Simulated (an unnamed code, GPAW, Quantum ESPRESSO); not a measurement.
# Angle-resolved view of monolayer T-VS2, part 5 of 6

Wanted: the bands by layer, the work function or ionisation potential, and valence spectra of monolayer T-VS2.

unnamed code, Quantum ESPRESSO 7.5 and GPAW 26.7.0; DFT, PBEsol, plane-wave PAW, default files, scalar-relativistic (the session's first sound run).

So far, work function, upper face (eV): step 3 (relaxing the atoms, PBEsol) 5.62; step 4 (bands by layer, PBEsol) 5.62; step 6 (Quantum ESPRESSO: planar potential) 5.61.

## Step 8: Quantum ESPRESSO: bands

Level of this step: DFT, PBEsol, plane waves, ultrasoft GBRV pseudopotentials, scalar-relativistic (Quantum ESPRESSO).

The bands are solved at chosen points on the fixed potential, and their plane-wave coefficients give each state's share by layer.

The input, bands.in:

```
&control
  calculation = 'bands'
  prefix = 'pes'
  outdir = './tmp'
  pseudo_dir = './pp'
  verbosity = 'high'
/
&system
  ibrav = 0
  nat = 3
  ntyp = 2
  ecutwfc = 40.0
  ecutrho = 200.0
  occupations = 'smearing'
  nbnd = 21
  smearing = 'fd'
  degauss = 0.00367
  nspin = 2
  starting_magnetization(2) = 0.154
/
&electrons
  conv_thr = 1.8e-08
  mixing_beta = 0.3
  electron_maxstep = 120
  mixing_mode = 'local-TF'
  diago_full_acc = .true.
/
ATOMIC_SPECIES
S 32.0600 s_pbesol_v1.4.uspp.F.UPF
V 50.9415 v_pbesol_v1.4.uspp.F.UPF
CELL_PARAMETERS angstrom
 3.264513223 0.000000000 0.000000000
 1.632254186 2.827174616 0.000000000
 0.000000000 0.000000000 17.849477930
ATOMIC_POSITIONS crystal
S 0.777374790 0.559444426 0.579105297
V 0.444038951 0.226129449 0.500000000
S 0.110703112 0.892814473 0.420894703
K_POINTS crystal
48
 -0.33333333 0.33333333 0.00000000 1
 -0.36666667 0.31666667 0.00000000 1
 -0.40000000 0.30000000 0.00000000 1
 -0.43333333 0.28333333 0.00000000 1
 -0.46666667 0.26666667 0.00000000 1
 0.50000000 0.25000000 0.00000000 1
 ! [... 40 more points ...]
 -0.36666667 0.26666667 0.00000000 1
 -0.35000000 0.30000000 0.00000000 1
```

Run with:

```sh
$ OMP_NUM_THREADS=1 mpirun -n 4 pw.x -nk 4 -in bands.in > bands.out
```

The program printed:

```text
[banner, memory and clock lines left out]
Program PWSCF v.7.5 starts

          URL

     Atomic positions and unit cell read from directory:
     ./tmp/pes.save/

     G-vector sticks info

     bravais-lattice index     =            0
     lattice parameter (alat)  =       6.1690  a.u.
     unit-cell volume          =    1111.7143 (a.u.)^3
     number of atoms/cell      =            3
     number of atomic types    =            2
     number of electrons       =        25.00
     number of Kohn-Sham states=           21
     kinetic-energy cutoff     =      40.0000  Ry
     charge density cutoff     =     200.0000  Ry
     Exchange-correlation= SLA  PW   PSX  PSC
                           (   1   4  10   8   0   0   0)

     celldm(1)=   6.169036  celldm(2)=   0.000000  celldm(3)=   0.000000
     celldm(4)=   0.000000  celldm(5)=   0.000000  celldm(6)=   0.000000

     crystal axes: (cart. coord. in units of alat)
               a(1) = (   1.000000   0.000000   0.000000 )
               a(2) = (   0.499999   0.866033   0.000000 )
               a(3) = (   0.000000   0.000000   5.467730 )

     reciprocal axes: (cart. coord. in units 2 pi/alat)
               b(1) = (  1.000000 -0.577345  0.000000 )
               b(2) = (  0.000000  1.154691  0.000000 )
               b(3) = (  0.000000  0.000000  0.182891 )

     PseudoPot. # 1 for S  read from file:
     ./pp/s_pbesol_v1.4.uspp.F.UPF
     Pseudo is Ultrasoft + core correction, Zval =  6.0
     Generated by new atomic code, or converted to UPF format
     Using radial grid of  907 points,  6 beta functions with:
                l(1) =   0
                l(2) =   0
                l(3) =   1
                l(4) =   1
                l(5) =   2
                l(6) =   2
     Q(r) pseudized with  8 coefficients,  rinner =    1.300   1.300   1.300
                                                       1.300   1.300

     PseudoPot. # 2 for V  read from file:
     ./pp/v_pbesol_v1.4.uspp.F.UPF
     Pseudo is Ultrasoft + core correction, Zval = 13.0
     Generated by new atomic code, or converted to UPF format
     Using radial grid of  853 points,  6 beta functions with:
                l(1) =   0
                l(2) =   0
                l(3) =   1
                l(4) =   1
                l(5) =   2
                l(6) =   2
     Q(r) pseudized with  8 coefficients,  rinner =    1.100   1.100   1.100
                                                       1.100   1.100

     atomic species   valence    mass     pseudopotential
     S                 6.00    32.06000     S ( 1.00)
     V                13.00    50.94150     V ( 1.00)

     Starting magnetic structure
     atomic species   magnetization
     S               0.000
     V               0.154

     No symmetry found

                                    s                        frac. trans.

      isym =  1     identity

 cryst.   s( 1) = (     1          0          0      )
                  (     0          1          0      )
                  (     0          0          1      )

 cart.    s( 1) = (  1.0000000  0.0000000  0.0000000 )
                  (  0.0000000  1.0000000  0.0000000 )
                  (  0.0000000  0.0000000  1.0000000 )

   Cartesian axes

     site n.     atom                  positions (alat units)
         1        S      tau(   1) = (   1.0570966   0.4844971   3.1663916  )
         2        V      tau(   2) = (   0.5571035   0.1958355   2.7338652  )
         3        S      tau(   3) = (   0.5571097   0.7732064   2.3013387  )

   Crystallographic axes

     site n.     atom                  positions (cryst. coord.)
         1        S      tau(   1) = (  0.7773748  0.5594444  0.5791053  )
         2        V      tau(   2) = (  0.4440390  0.2261294  0.5000000  )
         3        S      tau(   3) = (  0.1107031  0.8928145  0.4208947  )

     number of k points=    48  Fermi-Dirac smearing, width (Ry)=  0.0037
                       cart. coord. in units 2pi/alat
        k(    1) = (  -0.3333333   0.5773452   0.0000000), wk =   0.0208333
        k(    2) = (  -0.3666667   0.5773452   0.0000000), wk =   0.0208333
        k(    3) = (  -0.4000000   0.5773452   0.0000000), wk =   0.0208333
        k(    4) = (  -0.4333333   0.5773451   0.0000000), wk =   0.0208333
        k(    5) = (  -0.4666667   0.5773451   0.0000000), wk =   0.0208333
        k(    6) = (   0.5000000   0.0000004   0.0000000), wk =   0.0208333
        k(    7) = (   0.4666667   0.0000004   0.0000000), wk =   0.0208333
        k(    8) = (   0.4333333   0.0000004   0.0000000), wk =   0.0208333
        k(    9) = (   0.4000000   0.0000003   0.0000000), wk =   0.0208333
        k(   10) = (   0.3666667   0.0000003   0.0000000), wk =   0.0208333
        k(   11) = (   0.3333333   0.0000003   0.0000000), wk =   0.0208333
        k(   12) = (   0.3000000   0.0000003   0.0000000), wk =   0.0208333
        k(   13) = (   0.2666667   0.0000002   0.0000000), wk =   0.0208333
        k(   14) = (   0.2333333   0.0000002   0.0000000), wk =   0.0208333
        k(   15) = (   0.2000000   0.0000002   0.0000000), wk =   0.0208333
        k(   16) = (   0.1666667   0.0000001   0.0000000), wk =   0.0208333
[...]
cryst. coord.
[...]
k(   41) = (  -0.4666667   0.0666667   0.0000000), wk =   0.0208333
        k(   42) = (  -0.4500000   0.1000000   0.0000000), wk =   0.0208333
        k(   43) = (  -0.4333333   0.1333333   0.0000000), wk =   0.0208333
        k(   44) = (  -0.4166667   0.1666667   0.0000000), wk =   0.0208333
        k(   45) = (  -0.4000000   0.2000000   0.0000000), wk =   0.0208333
        k(   46) = (  -0.3833333   0.2333333   0.0000000), wk =   0.0208333
        k(   47) = (  -0.3666667   0.2666667   0.0000000), wk =   0.0208333
        k(   48) = (  -0.3500000   0.3000000   0.0000000), wk =   0.0208333

     Dense  grid:    53023 G-vectors     FFT dimensions: (  27,  27, 160)

     Smooth grid:    38175 G-vectors     FFT dimensions: (  25,  25, 135)

[...]
k =-0.4667 0.5773 0.0000 (  4746 PWs)   bands (ev):

   -65.9031 -39.9476 -39.9098 -39.7688 -13.3016 -13.1531  -6.0823  -5.8732
    -4.8510  -4.2574  -4.0749  -3.4132  -0.7736  -0.3354  -0.2965   1.1252
     2.1288   6.3354   6.3424   7.3002   8.1446

          k = 0.5000 0.0000 0.0000 (  4742 PWs)   bands (ev):

   -65.9036 -39.9470 -39.9039 -39.7698 -13.4212 -13.1895  -6.0030  -5.8626
    -4.6426  -4.2132  -4.2002  -3.2412  -0.8274  -0.3444  -0.2691   1.0763
     2.1960   6.2056   6.4115   7.3055   7.8284

          k = 0.4667 0.0000 0.0000 (  4746 PWs)   bands (ev):

   -65.9042 -39.9448 -39.8981 -39.7710 -13.5627 -13.2342  -5.8654  -5.8386
    -4.4999  -4.2987  -4.1336  -3.0598  -0.9026  -0.3544  -0.2179   1.0504
     2.2090   6.1192   6.4308   7.2173   7.6405

          k = 0.4333 0.0000 0.0000 (  4750 PWs)   bands (ev):

   -65.9050 -39.9410 -39.8925 -39.7724 -13.7209 -13.2860  -5.7986  -5.6771
    -4.5844  -4.2070  -4.0204  -2.8740  -0.9863  -0.3657  -0.1546   1.0480
     2.1675   6.0531   6.3168   7.1352   7.5174

          k = 0.4000 0.0000 0.0000 (  4734 PWs)   bands (ev):

[...]
2.0798   5.9706   6.0796   7.0080   7.5104

          k = 0.3667 0.0000 0.0000 (  4744 PWs)   bands (ev):

[...]
1.9595   5.7990   5.8429   6.7719   7.4633

          k = 0.3333 0.0000 0.0000 (  4754 PWs)   bands (ev):

[...]
1.8230   5.5174   5.6694   6.5078   7.3736

          k = 0.3000 0.0000 0.0000 (  4746 PWs)   bands (ev):

[...]
1.6881   5.2507   5.4693   6.2503   7.2741

          k = 0.2667 0.0000 0.0000 (  4742 PWs)   bands (ev):

[...]
1.5750   5.0052   5.2631   6.0101   7.1363

          k = 0.2333 0.0000 0.0000 (  4724 PWs)   bands (ev):

[...]
1.6509   4.7838   5.0649   5.7912   6.9577

          k = 0.2000 0.0000 0.0000 (  4733 PWs)   bands (ev):

[...]
1.8036   4.5877   4.8834   5.5953   6.7435

          k = 0.1667 0.0000 0.0000 (  4735 PWs)   bands (ev):

[...]
1.9432   4.4178   4.7237   5.4233   6.4974

          k = 0.1333 0.0000 0.0000 (  4741 PWs)   bands (ev):

[...]
k = 0.1000 0.0000 0.0000 (  4751 PWs)   bands (ev):

[...]
k = 0.0667 0.0000 0.0000 (  4779 PWs)   bands (ev):

[...]
k = 0.0333 0.0000 0.0000 (  4779 PWs)   bands (ev):

[...]
k = 0.0000 0.0000 0.0000 (  4771 PWs)   bands (ev):

[...]
k = 0.0278-0.0160 0.0000 (  4779 PWs)   bands (ev):

[...]
k = 0.0556-0.0321 0.0000 (  4767 PWs)   bands (ev):

[...]
k = 0.0833-0.0481 0.0000 (  4751 PWs)   bands (ev):

[...]
k = 0.1111-0.0641 0.0000 (  4731 PWs)   bands (ev):

[...]
k = 0.1389-0.0802 0.0000 (  4733 PWs)   bands (ev):

[...]
k = 0.1667-0.0962 0.0000 (  4731 PWs)   bands (ev):

[...]
k = 0.1944-0.1123 0.0000 (  4735 PWs)   bands (ev):

[...]
k = 0.2222-0.1283 0.0000 (  4743 PWs)   bands (ev):

[...]
k = 0.2500-0.1443 0.0000 (  4735 PWs)   bands (ev):

[...]
k = 0.2778-0.1604 0.0000 (  4743 PWs)   bands (ev):

[...]
k = 0.3056-0.1764 0.0000 (  4741 PWs)   bands (ev):

[...]
k = 0.3333-0.1924 0.0000 (  4749 PWs)   bands (ev):

[...]
k = 0.3611-0.2085 0.0000 (  4749 PWs)   bands (ev):

[...]
k = 0.3889-0.2245 0.0000 (  4752 PWs)   bands (ev):

[...]
k = 0.4167-0.2406 0.0000 (  4744 PWs)   bands (ev):

[...]
k = 0.4444-0.2566 0.0000 (  4758 PWs)   bands (ev):

[...]
k =-0.4833 0.3175 0.0000 (  4750 PWs)   bands (ev):

[...]
k =-0.4667 0.3464 0.0000 (  4776 PWs)   bands (ev):

[...]
k =-0.4500 0.3753 0.0000 (  4766 PWs)   bands (ev):

[...]
k =-0.4333 0.4041 0.0000 (  4760 PWs)   bands (ev):

[...]
k =-0.4167 0.4330 0.0000 (  4748 PWs)   bands (ev):

[...]
k =-0.4000 0.4619 0.0000 (  4746 PWs)   bands (ev):

[...]
k =-0.3833 0.4907 0.0000 (  4744 PWs)   bands (ev):

[...]
k =-0.3667 0.5196 0.0000 (  4730 PWs)   bands (ev):

[...]
k =-0.3500 0.5485 0.0000 (  4760 PWs)   bands (ev):

[...]
------ SPIN DOWN ----------

          k =-0.3333 0.5773 0.0000 (  4764 PWs)   bands (ev):

[...]
k =-0.3667 0.5773 0.0000 (  4756 PWs)   bands (ev):

[...]
k = 0.2333 0.0000 0.0000 (  4724 PWs)   bands (ev):

[...]
k = 0.2000 0.0000 0.0000 (  4733 PWs)   bands (ev):

[...]
k = 0.1667 0.0000 0.0000 (  4735 PWs)   bands (ev):

[...]
k = 0.1333 0.0000 0.0000 (  4741 PWs)   bands (ev):

[...]
k = 0.1000 0.0000 0.0000 (  4751 PWs)   bands (ev):

[...]
k = 0.0667 0.0000 0.0000 (  4779 PWs)   bands (ev):

[...]
k = 0.0333 0.0000 0.0000 (  4779 PWs)   bands (ev):

[...]
k = 0.0000 0.0000 0.0000 (  4771 PWs)   bands (ev):

[...]
k = 0.3056-0.1764 0.0000 (  4741 PWs)   bands (ev):

[...]
k = 0.3333-0.1924 0.0000 (  4749 PWs)   bands (ev):

[...]
k = 0.3611-0.2085 0.0000 (  4749 PWs)   bands (ev):

[...]
k = 0.3889-0.2245 0.0000 (  4752 PWs)   bands (ev):

[...]
k = 0.4167-0.2406 0.0000 (  4744 PWs)   bands (ev):

[...]
k = 0.4444-0.2566 0.0000 (  4758 PWs)   bands (ev):

[...]
k = 0.4722-0.2726 0.0000 (  4750 PWs)   bands (ev):

[...]
k = 0.5000-0.2887 0.0000 (  4760 PWs)   bands (ev):

[...]
k =-0.4667 0.3464 0.0000 (  4776 PWs)   bands (ev):

[...]
2.6600   5.3595   5.4520   6.8305   7.4701

          k =-0.4500 0.3753 0.0000 (  4766 PWs)   bands (ev):

[...]
2.6184   5.5891   5.6187   7.1064   7.5899

          k =-0.4333 0.4041 0.0000 (  4760 PWs)   bands (ev):

[...]
2.5581   5.8075   5.8406   7.4815   7.7205

          k =-0.4167 0.4330 0.0000 (  4748 PWs)   bands (ev):

[...]
2.4778   5.9868   6.0990   7.6624   7.9237

          k =-0.4000 0.4619 0.0000 (  4746 PWs)   bands (ev):

   -65.3017 -39.3883 -39.3383 -39.1319 -13.2282 -13.1509  -6.4372  -5.6965
    -4.6015  -4.2119  -3.7721  -3.4463  -0.4509   0.1725   0.3465   1.6126
     2.3769   6.1334   6.3613   7.4711   8.3751

          k =-0.3833 0.4907 0.0000 (  4744 PWs)   bands (ev):

   -65.3015 -39.3836 -39.3457 -39.1315 -13.1853 -13.1369  -6.2753  -5.7021
    -4.8836  -4.2162  -3.7885  -3.5424  -0.3200   0.2059   0.2879   1.5801
     2.2566   6.2360   6.6248   7.3003   8.7319

          k =-0.3667 0.5196 0.0000 (  4730 PWs)   bands (ev):

   -65.3013 -39.3783 -39.3531 -39.1312 -13.1483 -13.1249  -6.0950  -5.7131
    -5.1724  -4.2030  -3.7733  -3.6396  -0.2152   0.2243   0.2376   1.6102
     2.1202   6.2927   6.8773   7.1879   8.6650

          k =-0.3500 0.5485 0.0000 (  4760 PWs)   bands (ev):

   -65.3012 -39.3727 -39.3602 -39.1309 -13.1224 -13.1164  -5.9014  -5.7282
    -5.4336  -4.1819  -3.7545  -3.7170  -0.1481   0.2096   0.2256   1.6970
     1.9739   6.3119   7.0811   7.1416   8.4141

     XML data file, pseudopotentials, collected wavefunctions

```

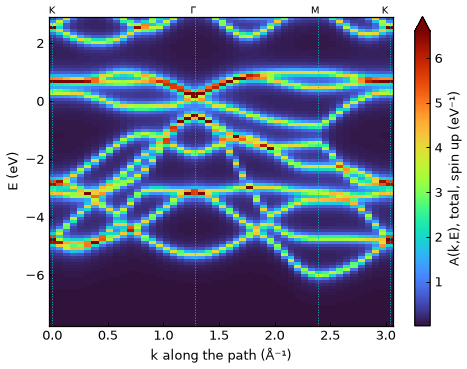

A(k,E), total, spin up over k along the path and E. Zero: Fermi level.

Peaks of A(k,E) at the labelled points: for each region the eleven nearest the zero at most, each over 6 % of that point's highest, and the highest may be left out; weight and spread sum the levels within three half widths or 0.3 eV, so near peaks share levels. Peaks of the spectral function, the first 40 of 79 rows:

```csv
point,weight on,E (eV),A (1/eV),weight near the peak,rms spread of levels (eV)
K,total,-4.74,15.33,6,0.08
K,total,-3.18,8.542,2,0.01
K,total,-2.82,11.81,4,0.051
K,total,-2.76,11.7,4,0.051
K,total,0.3,4.41,1,0
K,total,0.7,8.937,3,0.082
K,total,0.86,5.938,3,0.082
K,total,1.22,8.444,2,0
K,total,2.58,8.576,4,0.133
K,total,2.84,8.591,4,0.133
K,top,-4.74,4.03,1.597,0.081
K,top,-3.18,3.042,0.729,0.01
K,top,-2.82,3.244,1.089,0.051
K,top,-2.76,3.218,1.089,0.051
K,top,0.7,0.987,0.269,0.057
K,top,1.22,0.923,0.221,0
K,top,2.58,1.595,0.737,0.133
K,top,2.84,1.562,0.737,0.133
K,middle,-4.76,2.822,1.048,0.074
K,middle,-3.16,0.543,0.079,0.01
K,middle,-2.82,3.44,1.193,0.051
K,middle,0.3,2.912,0.667,0
K,middle,0.7,5.613,1.914,0.083
K,middle,0.86,3.852,1.914,0.083
K,middle,1.22,5.389,1.279,0
K,middle,2.58,3.843,1.809,0.133
K,middle,2.84,3.935,1.809,0.133
Γ,total,-5.28,5.519,2,0.055
Γ,total,-5.2,5.519,2,0.055
Γ,total,-3.14,9.504,4,0.084
Γ,total,-2.98,9.462,4,0.084
Γ,total,-1.78,8.056,2,0.002
Γ,total,-0.52,8.416,2,0
Γ,total,0.18,19.87,7,0.061
Γ,total,0.64,4.762,1,0
Γ,top,-5.28,1.393,0.508,0.055
Γ,top,-5.2,1.403,0.508,0.055
Γ,top,-3.14,1.391,0.597,0.084
Γ,top,-2.98,1.455,0.597,0.084
Γ,top,-1.78,2.31,0.578,0.002
```

Levels are drawn here with a half width of 0.08 eV, so heights of A(k,E) don't compare between steps with other widths.

(Part 5 of 6 ends here.)

[Logs are printed without paths, hosts, clocks, repeated set-up lines and the standing remarks that a program may print on its own settings, such as how far it seeks lower states.]

[Hosts, paths, dates, database ids (printed as entryN), source tags and the programs' standing remarks are cut or masked in the printed files.]

[Maps of the electrostatic potential energy from the unnamed code leave out the sawtooth potential of an applied field or a dipole correction, so their vacuum need not be flat; work functions include it.]
